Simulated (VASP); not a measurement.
# A vacancy on the Hf site in HfB2, part 4 of 4

Wanted: what a vacancy on the Hf site costs in HfB2 and how the lattice relaxes round it. The start is a cell from a database of measured crystal structures.

VASP 6.6.1, plane waves and PAW; the level of theory is named at each step.

So far. Step 5 (Reference B): The run ended after 8 ionic steps, 0.099 eV below its first step, once forces and stress met EDIFFG = -0.02. Step 5 (Reference B): Energy at zero smearing: -89.55452 eV.

### 6. The defect cell

This step: LDA; plane waves and PAW (Hf, B) (VASP 6.6.1).

System of this step: Hf11B24. The cell holds 35 atoms: 11 Hf and 24 B. Its edges and angles: a = 6.380 Å, b = 6.380 Å, c = 13.887 Å, α = 113.5°, β = 113.5°, γ = 114.9°. It derives from HfB2. Nearest the centre at fractional (0.000, 0.000, 0.000): B20 at 2.48 Å, B24 at 2.48 Å, B32 at 2.48 Å, B12 at 2.48 Å, B22 at 2.48 Å, B35 at 2.48 Å, B34 at 2.48 Å, B23 at 2.48 Å.

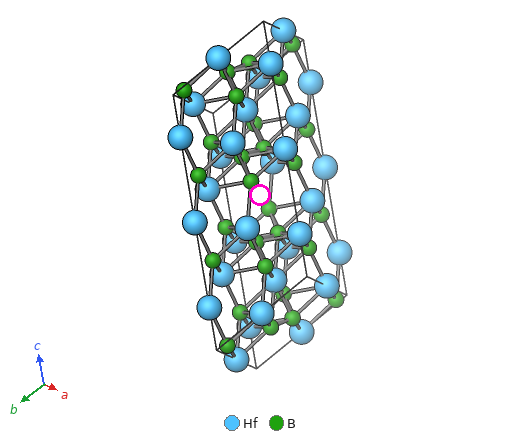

The cell of this step (hafnium blue, boron green). A ring marks the centre wherever it is empty. Some periodic images of atoms are drawn too.

The host is treated as a metal, since its gap is under 0.3 eV or closed. The run keeps 8 symmetry operations, which cuts the number of k-points but bars distortions that break them. The atoms relax at the host's fixed cell.

The input, INCAR:

```
SYSTEM = Hf11B24
PREC = Normal
ENCUT = 320
EDIFF = 1E-05
NELM = 120
ISMEAR = 1
SIGMA = 0.2
LREAL = Auto
ALGO = Fast
GGA = CA
NBANDS = 84
LASPH = .TRUE.
LORBIT = 11
LWAVE = .FALSE.
LCHARG = .TRUE.
KPAR = 4
IBRION = 2
NSW = 50
ISIF = 2
EDIFFG = -0.03
POTIM = 0.4
MAXMIX = 40
ISYM = 2
```

The input, POSCAR:

```
Hf11B24
1.0
   -4.6568289577      2.6886214523      3.4333544687
    4.6568289577     -2.6886214523      3.4333544687
    4.6568289579      8.0658643569    -10.3000634061
Hf B
11 24
Direct
    0.5000000000      0.5000000000      0.0000000000
    0.5000000000      0.0000000000      0.1666666700
    0.0000000000      0.5000000000      0.1666666700
    0.0000000000      0.0000000000      0.3333333300
    0.5000000000      0.5000000000      0.3333333300
    0.5000000000      0.0000000000      0.5000000000
    0.0000000000      0.5000000000      0.5000000000
    0.0000000000      0.0000000000      0.6666666700
    0.5000000000      0.5000000000      0.6666666700
    0.5000000000      0.0000000000      0.8333333300
    0.0000000000      0.5000000000      0.8333333300
    0.4166666700      0.5833333300      0.1666666700
    0.9166666700      0.0833333300      0.1666666700
    0.9166666700      0.5833333300      0.3333333300
    0.4166666700      0.0833333300      0.3333333300
    0.4166666700      0.5833333300      0.5000000000
    0.9166666700      0.0833333300      0.5000000000
    0.9166666700      0.5833333300      0.6666666700
    0.4166666700      0.0833333300      0.6666666700
    0.4166666700      0.5833333300      0.8333333300
    0.9166666700      0.0833333300      0.8333333300
    0.9166666700      0.5833333300      0.0000000000
    0.4166666700      0.0833333300      0.0000000000
    0.5833333300      0.4166666700      0.1666666700
    0.0833333300      0.9166666700      0.1666666700
    0.0833333300      0.4166666700      0.3333333300
    0.5833333300      0.9166666700      0.3333333300
    0.5833333300      0.4166666700      0.5000000000
    0.0833333300      0.9166666700      0.5000000000
    0.0833333300      0.4166666700      0.6666666700
    0.5833333300      0.9166666700      0.6666666700
    0.5833333300      0.4166666700      0.8333333300
    0.0833333300      0.9166666700      0.8333333300
    0.0833333300      0.4166666700      0.0000000000
    0.5833333300      0.9166666700      0.0000000000
```

The input, KPOINTS:

```
Automatic mesh
0
Gamma
5 5 5
0 0 0
```

Potentials, in the order of the species: Hf and B (LDA family, release 64).

Started as:

```
mpirun -np 4 vasp_std
```

Output:

```text
[banner, memory and clock lines left out]
running    4 mpi-ranks, on    1 nodes
 distrk:  each k-point on    1 cores,    4 groups
 distr:  one band on    1 cores,    1 groups

 POSCAR found type information on POSCAR HfB
 POSCAR found :  2 types and      35 ions
 LDA part: xc-table for (Slater(with rela. corr.)+CA(PZ))
 , standard interpolation
 POSCAR, INCAR and KPOINTS ok, starting setup
 FFT: planning ... GRIDC
 FFT: planning ... GRID_SOFT
 FFT: planning ... GRID
 WAVECAR not read
 entering main loop
       N       E                     dE             d eps       ncg     rms          rms(c)
DAV:   1     0.863473102139E+02    0.86347E+02   -0.37280E+04  4584   0.826E+02
DAV:   2    -0.340842174734E+03   -0.42719E+03   -0.40834E+03  5768   0.175E+02
DAV:   3    -0.361514373765E+03   -0.20672E+02   -0.20284E+02  5808   0.379E+01
DAV:   4    -0.361908960860E+03   -0.39459E+00   -0.39232E+00  5784   0.524E+00
DAV:   5    -0.361919648510E+03   -0.10688E-01   -0.10671E-01  5800   0.787E-01    0.715E+01
RMM:   6    -0.333304544205E+03    0.28615E+02   -0.59157E+01  4539   0.159E+01    0.408E+01
RMM:   7    -0.333384413186E+03   -0.79869E-01   -0.65034E+01  4538   0.158E+01    0.617E+00
RMM:   8    -0.331538583488E+03    0.18458E+01   -0.14902E+01  4536   0.888E+00    0.425E+00
RMM:   9    -0.331426215765E+03    0.11237E+00   -0.77577E-01  4595   0.277E+00    0.627E-01
RMM:  10    -0.331437479394E+03   -0.11264E-01   -0.17812E-01  4617   0.957E-01    0.674E-01
RMM:  11    -0.331432886705E+03    0.45927E-02   -0.43762E-02  4552   0.489E-01    0.118E-01
RMM:  12    -0.331433755599E+03   -0.86889E-03   -0.80727E-03  4901   0.210E-01    0.816E-02
RMM:  13    -0.331433867612E+03   -0.11201E-03   -0.15772E-03  4562   0.888E-02    0.373E-02
RMM:  14    -0.331433878982E+03   -0.11370E-04   -0.48125E-04  4875   0.490E-02    0.114E-02
RMM:  15    -0.331433889967E+03   -0.10985E-04   -0.11127E-04  4275   0.198E-02    0.838E-03
RMM:  16    -0.331433891272E+03   -0.13050E-05   -0.11280E-05  3020   0.740E-03
   1 F= -.33143389E+03 E0= -.33143581E+03  d E =-.331434E+03
 curvature:   0.00 expect dE= 0.000E+00 dE for cont linesearch  0.000E+00
 trial: gam= 0.00000 g(F)=  0.538E-01 g(S)=  0.000E+00 ort = 0.000E+00 (trialstep = 0.100E+01)
 search vector abs. value=  0.538E-01
 bond charge predicted
       N       E                     dE             d eps       ncg     rms          rms(c)
DAV:   1    -0.331472276714E+03   -0.38387E-01   -0.21558E+00  5304   0.401E+00    0.537E-01
RMM:   2    -0.331472302329E+03   -0.25615E-04   -0.35854E-02  4539   0.555E-01    0.263E-01
RMM:   3    -0.331470985271E+03    0.13171E-02   -0.91807E-03  4598   0.235E-01    0.142E-01
RMM:   4    -0.331471014407E+03   -0.29137E-04   -0.20661E-03  4634   0.112E-01    0.125E-01
RMM:   5    -0.331471000777E+03    0.13630E-04   -0.51475E-04  4801   0.530E-02    0.555E-02
RMM:   6    -0.331471002424E+03   -0.16472E-05   -0.14589E-04  4585   0.271E-02    0.150E-02
RMM:   7    -0.331471006590E+03   -0.41659E-05   -0.39119E-05  3578   0.140E-02
   2 F= -.33147101E+03 E0= -.33147252E+03  d E =-.371153E-01
[...]
3 F= -.33147731E+03 E0= -.33147858E+03  d E =-.434206E-01
 curvature:  -0.80 expect dE=-0.476E-02 dE for cont linesearch -0.242E-06
 trial: gam= 0.10759 g(F)=  0.591E-02 g(S)=  0.000E+00 ort = 0.127E-03 (trialstep = 0.112E+01)
 search vector abs. value=  0.656E-02
 bond charge predicted
       N       E                     dE             d eps       ncg     rms          rms(c)
DAV:   1    -0.331481995569E+03   -0.46889E-02   -0.30506E-01  5212   0.175E+00    0.358E-01
RMM:   2    -0.331481982104E+03    0.13465E-04   -0.85244E-03  4536   0.267E-01    0.492E-01
RMM:   3    -0.331481528084E+03    0.45402E-03   -0.21351E-03  4541   0.116E-01    0.155E-01
RMM:   4    -0.331481386270E+03    0.14181E-03   -0.60576E-04  4551   0.607E-02    0.892E-02
RMM:   5    -0.331481380218E+03    0.60522E-05   -0.22781E-04  4612   0.348E-02    0.459E-02
RMM:   6    -0.331481373450E+03    0.67681E-05   -0.41290E-05  4020   0.162E-02
   4 F= -.33148137E+03 E0= -.33148259E+03  d E =-.406162E-02
 trial-energy change:   -0.004062  1 .order   -0.004078   -0.006648   -0.001509
 step:   1.4512(harm=  1.4512)  dis= 0.00435  next Energy=  -331.481612 (dE=-0.430E-02)
 reached required accuracy - stopping structural energy minimisation
```

Wall time 2 min (4 MPI ranks of Intel Xeon 6975P-C (Granite Rapids), shared host); peak memory 1.5 GiB.

Parts of OUTCAR (step 6):

```text
   k-points           NKPTS =     27   k-points in BZ     NKDIM =     27   number of bands    NBANDS=     84

   NELECT =     116.0000    total number of electrons

 E-fermi :   7.1591

 k-point     1 :       0.0000    0.0000    0.0000
  band No.  band energies     occupation
    ...
     55       5.9752      2.00000
     56       6.0413      2.00000
     57       6.1956      2.00000
     58       6.3978      2.00000
     59       6.6648      2.00263
     60       7.4226     -0.06858
     61       9.3454     -0.00000
     62       9.4086     -0.00000
     63       9.4361     -0.00000
     64       9.6545     -0.00000
    ...

  Total       -8.4585884     -6.9752426     -3.4766908      1.2846152     -0.0000000     -0.0000000
  in kB      -39.4075922    -32.4968541    -16.1975031      5.9848747     -0.0000000     -0.0000000
  external PRESSURE =     -29.3673165 kB  Pullay stress =       0.0000000 kB

 POSITION                                       TOTAL-FORCE (eV/Angst)
 -----------------------------------------------------------------------------------
      0.00000      0.00000      3.43335         0.000000     -0.000000     -0.000000
     -1.53779      2.67049     -0.00000        -0.009396      0.008977      0.000000
      3.08161      0.00348     -0.00000         0.012472     -0.003649      0.000000
      1.54618      2.67807      3.43335         0.000504      0.000874     -0.000000
      1.54055      2.66832      0.00000         0.001590      0.002755      0.000000
      0.00000      5.37724     -3.43335         0.000000     -0.000000     -0.000000
      4.65683      2.68862     -3.43335        -0.000000     -0.000000     -0.000000
      3.11065      5.38780     -6.86671        -0.000504     -0.000874     -0.000000
      3.11627      5.39755     -3.43335        -0.001590     -0.002755     -0.000000
      6.19462      5.39537     -3.43335         0.009396     -0.008977     -0.000000
      1.57522      8.06238     -3.43335        -0.012472      0.003649     -0.000000
      1.54316      0.88305      1.71870        -0.005163     -0.005048      0.024827
     -3.11367      3.57167      1.71465        -0.005163     -0.005048     -0.024827
     -0.00251      3.57853      1.72381        -0.010135     -0.022843      0.007652
     -0.00251      3.57853     -1.72381        -0.010135     -0.022843     -0.007652
      3.10455      3.58483     -1.71668         0.006061     -0.003499     -0.000000
     -1.55228      6.27345     -1.71668         0.006061     -0.003499     -0.000000
      1.55648      6.27878     -1.70955         0.014715      0.020198      0.007652
      1.55648      6.27878     -5.15716         0.014715      0.020198     -0.007652
      4.66367      6.28793     -5.15206         0.001790      0.006995     -0.024827
      0.00684      8.97655     -5.14801         0.001790      0.006995      0.024827
     -1.54975      0.89475      5.14581        -0.017536      0.010124     -0.019719
      3.10708      8.96061     -8.57916        -0.017536      0.010124      0.019719
     -0.00684      1.77794      1.71870        -0.001790     -0.006995      0.024827
[...]
-----------------------------------------------------------------------------------
    total drift:                               -0.000000      0.000000     -0.000000

  FREE ENERGIE OF THE ION-ELECTRON SYSTEM (eV)
  ---------------------------------------------------
  free  energy   TOTEN  =      -331.4813734498 eV

  energy  without entropy=     -331.4850197475  energy(sigma->0) =     -331.48258888

[... 7 parts as in an earlier step ...]

[... 10 further parts left out ...]
```

The run keeps the 8 symmetry operations of its start, so it cannot find a distortion of lower symmetry.

Step by step:

```csv
step,energy less that of the first step (eV),largest force (eV/Å)
1,0.0000,0.3959
2,-0.0371,0.1225
3,-0.0434,0.0801
4,-0.0475,0.0283
```

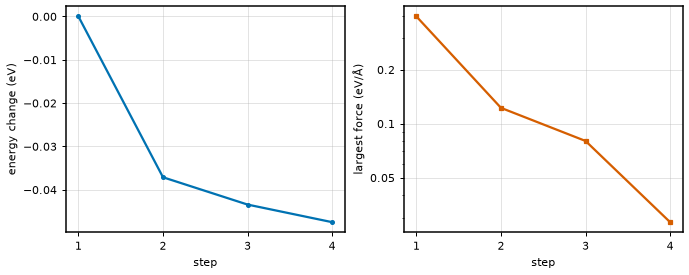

Energy and largest force along the relaxation.

The atoms that moved most (Å):

| atom | dx | dy | dz | length |
| --- | --- | --- | --- | --- |
| Hf5 | -0.012 | -0.020 | 0.000 | 0.023 |
| Hf9 | 0.012 | 0.020 | 0.000 | 0.023 |
| Hf3 | -0.023 | 0.003 | 0.000 | 0.023 |
| Hf11 | 0.023 | -0.003 | 0.000 | 0.023 |
| Hf2 | 0.014 | -0.018 | 0.000 | 0.023 |
| Hf10 | -0.014 | 0.018 | 0.000 | 0.023 |
| B13 | -0.009 | -0.013 | -0.002 | 0.016 |
| B33 | 0.009 | 0.013 | 0.002 | 0.016 |

Final coordinates:

```
Hf B
1.0
    -4.65683    2.68862    3.43335
     4.65683   -2.68862    3.43335
     4.65683    8.06586  -10.30006
Hf B
11 24
Direct
  0.50000 0.50000 0.00000
  0.49663 0.00065 0.16576
  0.00065 0.49663 0.16576
  0.99804 0.99804 0.33202
  0.49622 0.49622 0.33082
  0.50000 0.00000 0.50000
  0.00000 0.50000 0.50000
  0.00196 0.00196 0.66798
  0.50378 0.50378 0.66918
  0.50337 0.99935 0.83424
  0.99935 0.50337 0.83424
  0.41451 0.58094 0.16495
  0.91392 0.08035 0.16495
  0.91653 0.58338 0.33261
  0.41446 0.08130 0.33261
  0.41667 0.58333 0.50000
  0.91667 0.08333 0.50000
  0.91870 0.58554 0.66739
  0.41662 0.08347 0.66739
  0.41906 0.58549 0.83505
  0.91965 0.08608 0.83505
  0.91578 0.58299 0.00000
  0.41701 0.08422 0.00000
  0.58094 0.41451 0.16495
  0.08035 0.91392 0.16495
  0.08130 0.41446 0.33261
  0.58338 0.91653 0.33261
  0.58333 0.41667 0.50000
  0.08333 0.91667 0.50000
  0.08347 0.41662 0.66739
  0.58554 0.91870 0.66739
  0.58549 0.41906 0.83505
  0.08608 0.91965 0.83505
  0.08422 0.41701 0.00000
  0.58299 0.91578 0.00000
```

Numbers from this step:

```
electronic cycles       : 34
electrons               : 116
free energy (TOTEN)     : -331.4814 eV
energy at zero smearing : -331.4826 eV
Fermi energy            : 7.159 eV
metallic                : yes
```

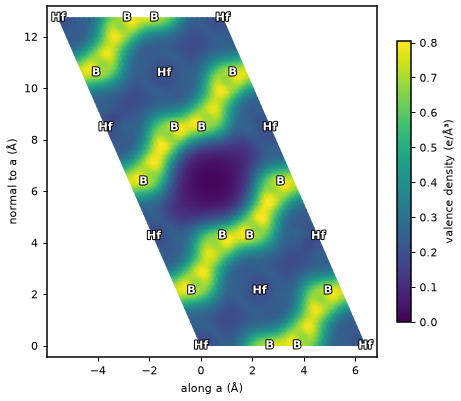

Valence density in the ac plane at fractional y = 0.000, through the centre, with atoms of Hf and B within 0.45 Å of it. It is the smooth field of the valence electrons, not physical close to the nuclei.

The run ended after 4 ionic steps, 0.047 eV below its first step, once the forces on the free atoms met EDIFFG = -0.03.

The 12 first neighbours (B) lie 2.48 Å from the site in the perfect crystal and 2.48 Å on average after the relaxation (-0.2 %).

### 7. Putting the energies together

This step: point defect, LDA; plane waves and PAW (VASP 6.6.1).

Derived from the runs above.

This step gave:

- formation energy of the neutral defect: 6.065 eV
- host formation enthalpy: -1.117 eV/atom

Formation energy:

```csv
formation energy (eV),largest move (Å)
6.065,0.02344
```

E_f is E(defect cell) less E(perfect cell), corrected for the atoms exchanged with their references.

References, in eV an atom: Hf -10.749 (crystal P6_3/mmc) and B -7.463 (crystal R-3m). They were run at the supercell's cutoff and functional, without U, and count both elements from their own phases.

### 8. Outcome

```yaml
formation_energy_at_charge_0: 6.065 eV
host_formation_enthalpy: -1.12 eV/atom
```

In words: A vacancy on the Hf site costs 6.07 eV, with every exchanged atom at the energy of its element. The 12 first neighbours (B) lie 2.48 Å from the site in the perfect crystal and 2.48 Å on average after the relaxation (-0.2 %). With metallic smearing the value can move by tenths of an eV with the k mesh. The supercell of 36 atoms is small, so interactions between images remain.

[Lines on the potential files, build, host, timing and source positions are cut from VASP's logs without a mark.]

[Logs are printed without paths, hosts, clocks, repeated set-up lines and the standing remarks that a program may print on its own settings, such as how far it seeks lower states.]

[Hosts, paths, dates, database ids (printed as entryN), source tags and the programs' standing remarks are cut or masked in the printed files.]

[Runs that stopped without an error message from VASP are left out.]

[In band tables of VASP the shares of atoms and orbitals are scaled to a sum of 1 inside the atoms' spheres.]
